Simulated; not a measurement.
# Atoms in As

As (space group Imma, No. 74), a = 3.796 Å, b = 10.776 Å and c = 3.824 Å. This is the relaxed structure, by PBEsol.

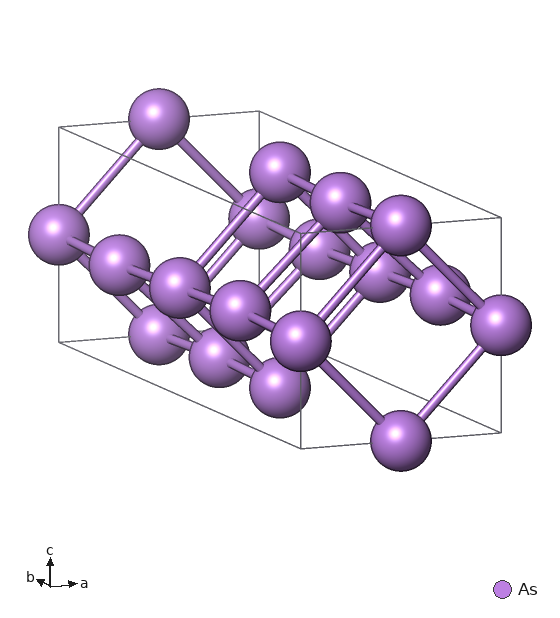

The frame is the conventional cell.

Each As has six As neighbours, 2.60–2.79 Å away, at the corners of a distorted octahedron. The bonds link all atoms into one three-dimensional net.

The conventional cell holds 8 formula units in 156.4 Å³, which makes a density of 6.36 g/cm³. This is not the usual form of As, which has the space group R3̄m.

The run (cell relaxation, PBEsol, As, 4 atoms, k-mesh 10×10×10, cutoff 420 eV) took 43 s on 4 threads of Arm Neoverse V1, shared host.
